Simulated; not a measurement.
# Sb₂S₃: what Al Kα photoemission sees of the valence band

Stibnite (Sb₂S₃) (space group Pnma, No. 62), a = 11.311 Å, b = 3.839 Å and c = 11.223 Å. Calculated with the LDA functional (a plane-wave cutoff of 420 eV and 2 × 6 × 2 k-points); the density of states was taken on 4 × 10 × 4 k-points. Each shell's density of states is weighted with its atomic cross section and its angular factor (linearly polarised light, analyser at 30°) and broadened (Gaussian of 0.1 eV, Lorentzian of 0.05 eV growing by 0.05 eV per eV of depth).

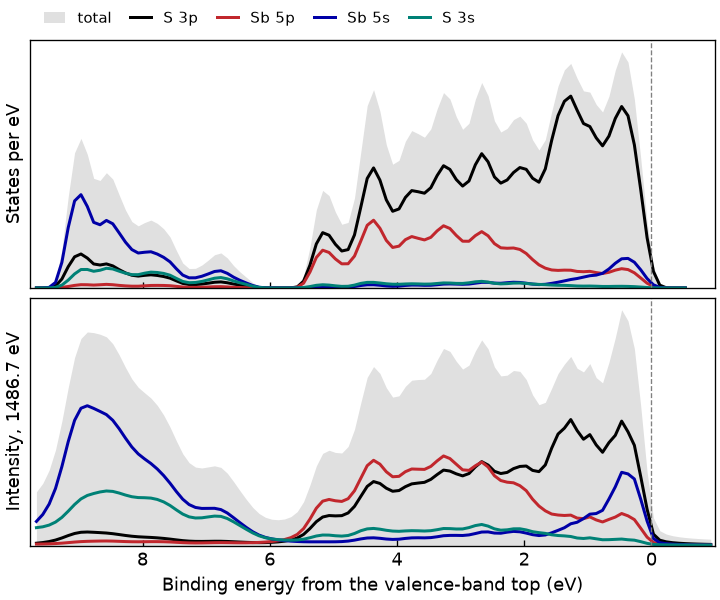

Of the filled states in the plot 61 % are S 3p, but they give 33 % of the intensity that these states yield at 1486.7 eV, since their cross section per electron is small. Other strong lines lie outside the plot: S 3s at 11.9 eV and Sb 4d at 28.9 eV. Measured levels of such inner shells lie deeper. Spin–orbit coupling, left out here, splits the Sb 4d line.

The levels are Kohn–Sham ones, so measured peaks can lie elsewhere, and satellites and background are missing. The run has no spin–orbit coupling, which matters for Sb.

Cost of the run (SCF, bands and DOS, LDA, Sb2S3, 20 atoms, k-mesh 2×6×2, cutoff 420 eV, dense mesh 4×10×4): 4.7 min of wall time on 2 threads of Arm Neoverse V2, shared host.
